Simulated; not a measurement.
# The substitutional impurity Au_Li in BaLiF3 (Pm-3m) at charge +1, part 2 of 2

Wanted: the geometry of Au_Li at charge +1 in BaLiF3 (Pm-3m), and the states that it brings. We take a cell of 80 host atoms with 1 Li taken out and 1 Au put in.

Plane-wave PAW DFT, PBEsol; relaxation and single points of a defect supercell at fixed charge in a uniform background.

So far: Set-up; Relaxation, PBEsol.

In doubt: warnings of the run leave room for a lower electronic state (step 2), so energies may not be the lowest and differences between runs may mislead.

## Step 2: Relaxation, PBEsol (continued)

Level of this step: plane-wave PAW DFT, PBEsol; relaxation of all atoms of a defect supercell at fixed charge in a uniform background.

Relaxation path:

| step | energy less that of the first step (eV) | largest force component (eV/Å) |
| --- | --- | --- |
| 1 | 0.0000 | 6.8550 |
| 2 | -2.9441 | 1.4550 |
| 3 | -3.5322 | 0.6517 |
| 4 | -3.6015 | 0.2222 |
| 5 | -3.6276 | 0.1951 |
| 6 | -3.6416 | 0.0701 |
| 7 | -3.6441 | 0.0544 |
| 8 | -3.6459 | 0.0175 |

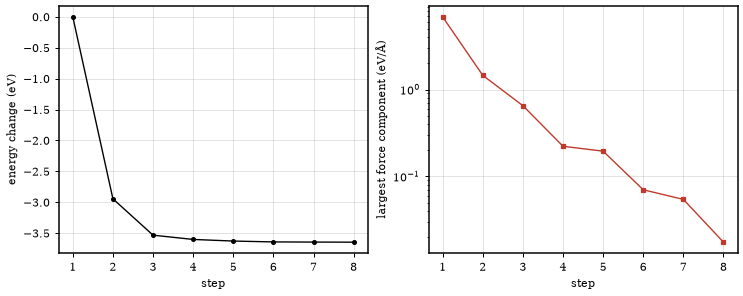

Energy and largest force along the relaxation.

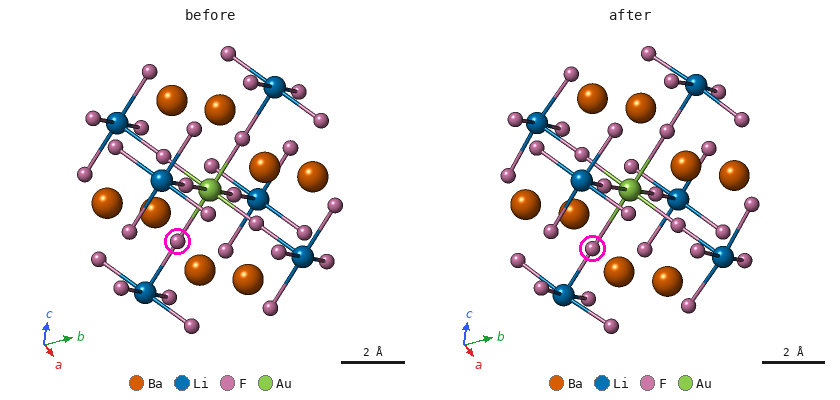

Before and after: the atoms that start within 5 Å of the centre. F36, which moves most, is ringed if it is among them.

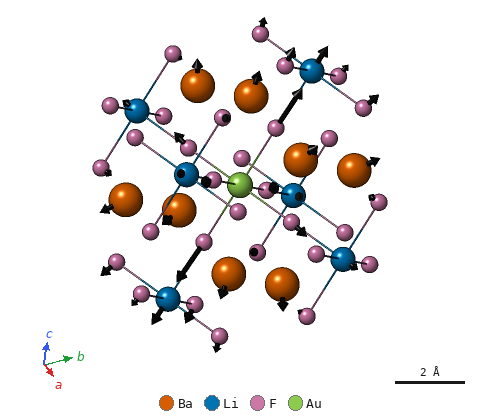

Displacements in the relaxation from the typed sites near the centre, exaggerated, the mean shift taken out; the longest in the cell stands for 0.34 Å.

The atoms that moved most (Å, from the sites as typed, ahead of the random displacement, the mean shift of all atoms taken out):

| atom | dx | dy | dz | length |
| --- | --- | --- | --- | --- |
| F36 | -0.335 | -0.058 | -0.037 | 0.342 |
| F35 | 0.332 | 0.059 | 0.031 | 0.339 |
| Li4 | -0.159 | -0.005 | -0.003 | 0.160 |
| Li74 | 0.156 | 0.004 | 0.003 | 0.156 |
| F39 | 0.037 | -0.122 | 0.000 | 0.128 |
| F40 | -0.035 | 0.122 | -0.002 | 0.127 |
| F30 | -0.121 | -0.036 | -0.002 | 0.126 |
| F29 | 0.120 | 0.037 | 0.002 | 0.125 |

The largest force component ends at 0.0175 eV/Å, within the tolerance of 0.02 eV/Å. The energy fell by 3.65 eV, counted from the randomly displaced start.

Neighbours of Au33 at the end:

| atom | distance (Å) |
| --- | --- |
| F38 | 2.096 |
| F37 | 2.096 |
| F40 | 2.101 |
| F39 | 2.102 |
| F35 | 2.312 |
| F36 | 2.315 |
| Ba11 | 3.537 |
| Ba12 | 3.537 |
| Ba22 | 3.537 |
| Ba21 | 3.538 |
| Ba71 | 3.538 |
| Ba72 | 3.539 |
| Ba32 | 3.541 |
| Ba31 | 3.542 |

## Step 3: Levels and charges at this geometry

Defect states can disperse in a cell of this size, so the energy is taken again at a 2×2×2 shifted mesh, on the relaxed structure. This run also reports how far each state near the gap is spread, and the spin density at the nuclei.

The sampling is now a 2×2×2 shifted mesh.

Input file qp1_M1.point/input.yaml:

```yaml
crystal:
  checkpoint: "../qp1_M1.relax.run"
  host: checkpoint
total_charge: 1
basis:
  ecutwfc: 420
  xc_grid: 2
hamiltonian:
  xc: pbesol
kpoints:
  mp_grid: { grid: [2, 2, 2], shift: [0.5, 0.5, 0.5] }
magnetization:
  spin_polarized: true
  initial_magnetization: 1
  spin_locking: { lock_magnetization: hard }
scf:
  occupations: { method: fermi_dirac, width: 0.01 }
  max_iter: 80
output:
  forces: true
  eigenvalues: true
  charged_corrections:
    epsilon: 2.69
    static_epsilon: 15.66
    defect_position: [0.125, 0.625, 0.625]
  eigenstates: { localisation: true }
  populations: true
  efg: {}
checkpoint:
  read: "../qp1_M1.relax.run"
  write: "../qp1_M1.point.run"
  compress: false
  write_wavefunctions: false
  write_every: 100000
```

On the command line:

```bash
$ dft run input.yaml --threads 4 --pin off --max-ram 7536MiB --backend cpu --events-out ev --progress --plain --runs-dir out
```

Numbers of over 12 decimals in the logs are rounded to 6 here.

The log of the run:

```text
[...]
crystal.checkpoint: the structure is that of <dir>, a `relax` run, at its step 8: its result, under pbesol at a charge of 1 e; 80 atoms read, 0 with a starting moment; crystal.structure_sha256 for this input is
Ba, Au: output.efg is read without spin–orbit coupling, which moves field gradients at and beside such atoms by some per cent and up to a factor of two; PAW files take it under magnetization.noncollinear and magnetization.spin_orbit
[...]
Crystal: 80 atoms, lattice volume = 992.541 Å³
Basis set: ecut = 420 eV, 19579 PW (Γ), exchange–correlation on 150×150×150 points (8 copies of the dense FFT grid, shifted against one another)
Bands: 360, of which v1, the nominal top of the filled ones, is band 280 counted from 1 (279 counted from 0)
Symmetry: 1 space group operations
[...]
k-points: 4 of 8 (time reversal used)
[...]
Stability of the state it starts from, as read at its close in the collinear treatment: not read negative (Ritz values of 1 − χ₀K, real part plus size of imaginary part, from 1.0 to 1.0, by its mixing steps under no symmetry); [...]
Starting moments: Σ|m| = 1 μB on 80 of 80 sites; this step starts from the density that it was given
[...]
iter 1 solved again at ethr=2.26e-7 eV; its pass at ethr=3.10e-3 eV (dr2=1.26e-3 eV) is discarded
SCF iter   1: F=—  HF=-148422.860118 eV  |F-HF|=—  |Δ(HF+E_count)|=         —  Δρ=3.26e-4 (↑3.26e-4 ↓3.22e-4)  dr2=2.59e-3  dr2_m=3.93e-6  M=1.000 μB ∫|m|=1.121 μB  β_m=0.30  ethr=2.26e-7  ⟨swp⟩=7.5  Hψ=24384  notcnv=0  defer=6
eigensolver tolerance schedule calibrated: the retry pair's looser diagonalisation under-reported the residual by θ = 0.51 (0.12/decade); [...]
[...]
SCF iter   2: F=—  HF=-148422.859562 eV  |F-HF|=—  |Δ(HF+E_count)|=   5.56e-4  Δρ=1.68e-4 (↑1.68e-4 ↓1.68e-4)  dr2=6.01e-4  dr2_m=2.76e-6  M=1.000 μB ∫|m|=1.121 μB  β_m=0.41  ethr=2.26e-7  ⟨swp⟩=2.5  Hψ=4149  notcnv=0  defer=4
[...]
SCF iter   6: F=-148422.860636 eV  HF=-148422.860636 eV  |F-HF|=4.53e-8  |Δ(HF+E_count)|=   1.55e-7  Δρ=1.68e-6 (↑1.68e-6 ↓1.68e-6)  dr2=7.86e-8  dr2_m=6.93e-11  M=1.000 μB ∫|m|=1.121 μB  ethr=1.17e-11  ⟨swp⟩=8.9  Hψ=13365  notcnv=0
SCF 1 converged in 6 iterations: F = -148422.860636 eV  dr2 = 7.86e-8
[...]
SCF converged after 6 iterations
[...]
Magnetization: 1.0000 μB (280.0000 up, 279.0000 down)
Absolute magnetization: 1.1155 μB (∫|ρ↑−ρ↓|, with the PAW one-centre terms)
[...]
Per-site moments (μB) at R_I (Å): [(1.7046132415487897e-6, 1.127684), (1.7146338625725867e-6, 1.127337), (2.625942588290802e-5, 0.815213), [... 77 left out ...]
Free energy (F): -148422.860636 eV
[...]
Internal energy: -148422.860636 eV  (E = F + TS)
E sigma→0 (E₀):  -148422.860636 eV
Fermi energy:    7.855380 (↑ 9.318907, ↓ 7.855380) eV
[...]
--- Forces (eV/Å), atoms counted from 1 ---
  atom   1  Ba    -0.00905447     0.00275140     0.00304624
  atom   2  Ba     0.00699084    -0.00247285    -0.00335348
  [... 8 atoms left out ...]
  atom  11  Ba     0.00437943     0.00739291     0.00257121
  [... 9 atoms left out ...]
  atom  21  Ba    -0.00463881     0.00075308     0.00599982
  [... 11 atoms left out ...]
  atom  33  Au    -0.01468269    -0.00261348     0.00037151
  [... 1 atom left out ...]
  atom  35  F      0.00814484    -0.01038089    -0.00654106
  atom  36  F      0.01245934     0.01132420     0.00764622
  atom  37  F     -0.00332885    -0.00574720    -0.00386083
  atom  38  F     -0.01070410     0.00563213     0.00598300
  atom  39  F      0.00269815     0.00962257    -0.00137176
  atom  40  F     -0.00699447    -0.00896764     0.00529177
  [... 31 atoms left out ...]
  atom  72  Ba    -0.00433060     0.00553393     0.00219712
  [... 8 atoms left out ...]
  max |Σ_I F_I| component: 4.62e-6 eV/Å
--- PAW observables at the nuclei: V_zz in 10²¹ V/m², potentials from the cell's mean, atoms counted from 1 ---
  [... 20 lines on atoms farther from the defect left out ...]
  atom  11  Ba V_zz =    +3.521970   η = 0.5927   by run symmetry: allowed
            electrostatic potential = -9624.249989 V   contact ρ = 2062629.429849 e/Å³   contact ρ_s (e/Å³): all electrons -0.020513, valence -0.019993
  [... 18 lines on atoms farther from the defect left out ...]
  atom  21  Ba V_zz =    +3.515431   η = 0.5709   by run symmetry: allowed
[...]
atom  33  Au V_zz =   -44.495868   η = 0.0301   by run symmetry: allowed
[...]
atom  35  F  V_zz =    +1.412683   η = 0.0118   by run symmetry: allowed
[...]
atom  36  F  V_zz =    +1.426882   η = 0.0157   by run symmetry: allowed
[...]
atom  37  F  V_zz =   +10.517858   η = 0.0107   by run symmetry: allowed
[...]
atom  38  F  V_zz =   +10.529538   η = 0.0118   by run symmetry: allowed
[...]
atom  39  F  V_zz =   +10.357661   η = 0.0119   by run symmetry: allowed
[...]
atom  40  F  V_zz =   +10.361023   η = 0.0114   by run symmetry: allowed
[...]
atom  72  Ba V_zz =    +3.548228   η = 0.5181   by run symmetry: allowed
[...]
--- Charged-cell corrections in eV (Makov–Payne, q = +1.000 e, ε = 2.690 of the electrons, 15.660 with the ions) ---
[...]
E_corr1          = +0.774985  (monopole, q²α_M/2εL)
  F Makov-Payne    = n/a  (the rows are of the electrons' constant alone; dft place-levels tells what screens the charge)
[...]
--- Band table (eV; the first three rows and the last of 8) ---
[...]
[... further k-points left out ...]
--- Löwdin populations: 80 sites ---
  site symbol       q [e]    m [muB]
     0     Ba      8.1510     0.0000
     1     Ba      8.1509     0.0000
  [... 8 atoms left out ...]
    10     Ba      8.1627    -0.0004
  [... 9 atoms left out ...]
    20     Ba      8.1627    -0.0004
  [... 11 atoms left out ...]
    32     Au     17.9007     0.5887
  [... 1 atom left out ...]
    34      F      7.7242    -0.0047
    35      F      7.7240    -0.0047
    36      F      7.6272     0.1022
    37      F      7.6271     0.1022
    38      F      7.6291     0.1013
    39      F      7.6291     0.1013
  [... 31 atoms left out ...]
    71     Ba      8.1627    -0.0004
  [... 8 atoms left out ...]
  spilling = 0.008555 (of n_electrons = 559.000000)
```

Run time: 4.6 min. Hardware: 4 threads of Arm Neoverse V1, shared host; peak memory 4.7 GiB; 18 min of CPU time.

In the SCF lines HF is the Harris–Foulkes energy and dr2 the Hartree energy of the density residual, in eV; the loop may stop once dr2 is under the threshold and the program's other checks hold. Hψ counts applications of the Hamiltonian.

Under PBEsol at a 2×2×2 shifted mesh the largest force component on this structure is 0.02 eV/Å.

States next to the filling edge at the first k-point, on the run's own zero (eigenstates.tsv). The participation number counts the atoms that a state is spread over, of 80; bands count from 0.

| spin | band | energy (eV) | occupation | participation | largest share on | share |
| --- | --- | --- | --- | --- | --- | --- |
| down | 273 | 5.418 | 1.00 | 42.8 | F8 | 0.04 |
| down | 274 | 5.425 | 1.00 | 39.7 | F79 | 0.05 |
| down | 275 | 5.656 | 1.00 | 3.2 | Au33 | 0.53 |
| down | 276 | 5.787 | 1.00 | 3.1 | Au33 | 0.55 |
| down | 277 | 5.797 | 1.00 | 3.3 | Au33 | 0.53 |
| down | 278 | 7.577 | 1.00 | 2.7 | Au33 | 0.57 |
| down | 279 | 8.142 | 0.00 | 2.7 | Au33 | 0.58 |
| down | 280 | 11.423 | 0.00 | 7.3 | Au33 | 0.29 |
| down | 281 | 12.235 | 0.00 | 44.5 | Ba1 | 0.03 |
| down | 282 | 12.259 | 0.00 | 44.3 | Ba71 | 0.04 |
| down | 283 | 13.348 | 0.00 | 35.3 | Ba71 | 0.06 |
| up | 274 | 5.419 | 1.00 | 41.1 | F79 | 0.05 |
| up | 275 | 5.489 | 1.00 | 4.3 | Au33 | 0.45 |
| up | 276 | 5.617 | 1.00 | 4.1 | Au33 | 0.46 |
| up | 277 | 5.633 | 1.00 | 4.6 | Au33 | 0.43 |
| up | 278 | 7.324 | 1.00 | 3.1 | Au33 | 0.53 |
| up | 279 | 7.379 | 1.00 | 2.8 | Au33 | 0.55 |
| up | 280 | 11.249 | 0.00 | 7.0 | Au33 | 0.31 |
| up | 281 | 12.234 | 0.00 | 44.5 | Ba1 | 0.03 |
| up | 282 | 12.258 | 0.00 | 44.3 | Ba71 | 0.04 |
| up | 283 | 13.345 | 0.00 | 35.1 | Ba71 | 0.06 |
| up | 284 | 13.362 | 0.00 | 35.0 | Ba12 | 0.05 |

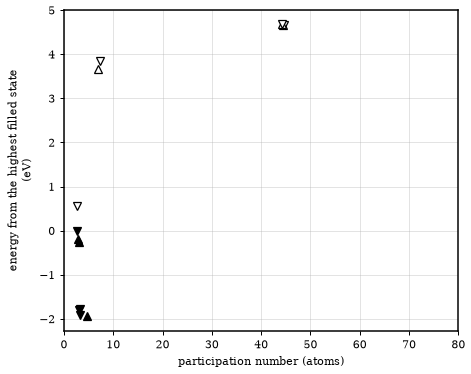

States next to the filling edge at the first k-point: energy against spread. Filled marks are occupied, open marks empty; triangles up and down are the spins.

Under PBEsol at the first k-point of a 2×2×2 shifted mesh, the highest filled state is spin down, spread over 3 of 80 atoms, and the lowest empty one, 0.56 eV above it, is spin down, spread over 3 of 80 atoms.

Valence electrons by atom (Löwdin), nearest atoms first, with the excess over far atoms of the same element, which can also hold differences between inequivalent host sites (the log counts sites from 0):

| atom | distance from the centre (Å) | electrons | excess |
| --- | --- | --- | --- |
| Au33 | 0.01 | 17.901 | - |
| F37 | 2.09 | 7.627 | -0.117 |
| F39 | 2.10 | 7.629 | -0.115 |
| F38 | 2.10 | 7.627 | -0.117 |
| F40 | 2.10 | 7.629 | -0.115 |
| F35 | 2.31 | 7.724 | -0.020 |
| F36 | 2.32 | 7.724 | -0.020 |
| Ba72 | 3.53 | 8.163 | 0.012 |

The largest moments in the atoms' spheres: Au33 0.54, F37 0.09, F38 0.09, F39 0.09, F40 0.09, F36 -0.01 μB.

Contact couplings A = (2/3) μ0 ge μB gN μN ρs / (2S h), for each element's most abundant magnetic isotope:

| atom | isotope | distance from the centre (Å) | contact spin density (e/Å³) | A (MHz) |
| --- | --- | --- | --- | --- |
| F37 | 19F | 2.09 | 0.522 | 325.5 |
| F38 | 19F | 2.10 | 0.521 | 325.1 |
| F39 | 19F | 2.10 | 0.518 | 322.8 |
| F40 | 19F | 2.10 | 0.517 | 322.3 |
| Au33 | 197Au | 0.01 | -10.1 | -116.5 |
| F35 | 19F | 2.31 | -0.0588 | -36.6 |
| F36 | 19F | 2.32 | -0.0587 | -36.6 |
| Li64 | 7Li | 4.03 | 0.00874 | 2.3 |
| Li54 | 7Li | 4.02 | 0.00872 | 2.2 |
| Li14 | 7Li | 4.03 | 0.00871 | 2.2 |

From the caveats of place-levels on the PBEsol run of this state at a 2×2×2 shifted mesh, each cut to its opening words:

- charge +1 (1 μB): its alignment with the host at atomic sites is doubtful: the mean over the far sites moves by +0.0924 eV from their farther parts to their nearer, more than [...]

## Step 4: Summary of results

| Item | Value |
| --- | --- |
| charge | +1 |
| total moment | 1.00 μB, locked in the input |
| energy gained in the first finished relaxation of this state as set up | 3.65 eV, from the randomly displaced start |
| largest displacement from the ideal sites | 0.34 Å |
| neighbours of Au33 | F 2.10, F 2.10, F 2.10, F 2.10, F 2.31, F 2.32 Å |
| correction by place-levels, image charge and alignment (PBEsol) | 0.48 eV |
| move of Au33 off its site | 0.00 Å |
| highest filled state at the first k-point | spin down, spread over 3 of 80 atoms |
| lowest empty state at the first k-point | 0.56 eV above it, spin down, spread over 3 of 80 atoms |
| largest moment in an atom's sphere | 0.54 μB on Au33 |
| largest contact hyperfine coupling | 325 MHz (19F, F37) |

What this shows: At charge +1 the cell relaxes by 3.65 eV from its start (a figure that depends in part on that start) in its first finished relaxation; after the last one (PBEsol) atoms stand up to 0.34 Å from the ideal sites; at the first k-point the highest filled state is spread over 3 of 80 atoms and the lowest empty one lies 0.56 eV above it. place-levels (PBEsol) holds charge +1 at 1 μB, and puts (+1/0) at 2.31 eV above the valence top, with a gap of 6.62 eV. The energy fell by 3.646 eV from the randomly displaced start; against the sites as typed, F36 ends farthest off, by 0.34 Å, once the mean shift is taken out. Against a neutral run at the same places, place-levels reads the difference in charge as narrow (0.80 Å where it is widest against the cell, wide from 1.58 Å); the carrier so read can be that of either run. Limits: PBEsol makes the gap too small and tends to spread out bound carriers; spin–orbit coupling, which can matter with heavy atoms, is left out.

[Logs are printed without paths, hosts, clocks, repeated set-up lines and the standing remarks that a program may print on its own settings, such as how far it seeks lower states.]

[Hosts, paths, dates, database ids (printed as entryN), source tags and the programs' standing remarks are cut or masked in the printed files.]

[A defect's name tells the site on which it was built; relaxed atoms can leave that site.]

[For some hosts the program warned that the k-mesh of the response run may be too coarse for force constants and the static dielectric constant; such warnings are not shown here.]
